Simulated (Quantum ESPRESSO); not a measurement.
# ZnSe: electron bands

Stilleite (ZnSe), cubic, space group F4̄3m (No. 216); a = 5.668 Å. The bands below were computed with PBE and spin–orbit coupling in Quantum ESPRESSO (a plane-wave cutoff of 1415 eV). Dots are the computed points. Zero is the top of the valence band.

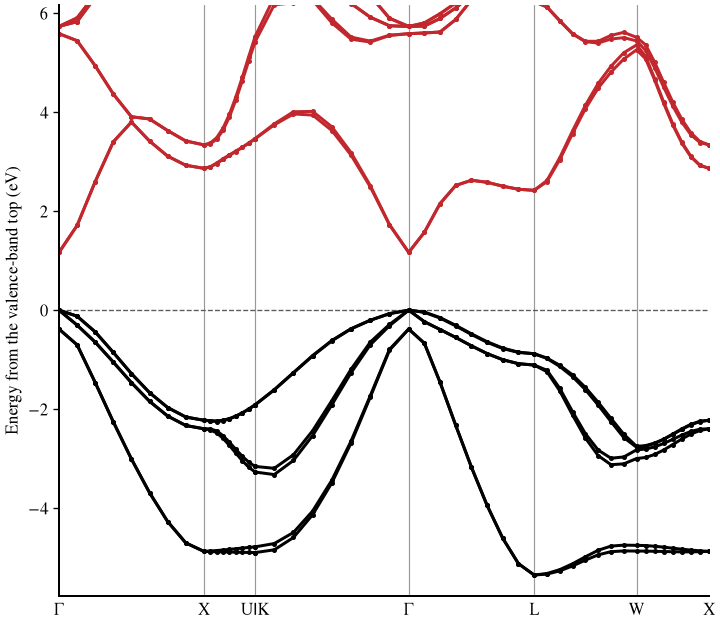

Both band edges lie at Γ on this path. The smallest gap on the path, 1.17 eV, is a vertical one to within 0.01 eV. Gaps from PBE tend to fall short of measured ones, often by a third or more.

Wall times in the study that this comes from, which may hold more runs than are used here (Quantum ESPRESSO's pw.x, PBE, spin-orbit, ZnSe, 2 atoms, cutoff 104 Ry), all on 8 MPI ranks of Arm Neoverse V2, shared host:

| run | k-mesh | wall time |
| --- | --- | --- |
| SCF | 6×6×6 | 36 s |
| bands at fixed density | – | 27 s |

Each time is that of one step. Some steps read the files of earlier runs, which need not all be listed here.

[This study's Quantum ESPRESSO runs used version 7.5.]
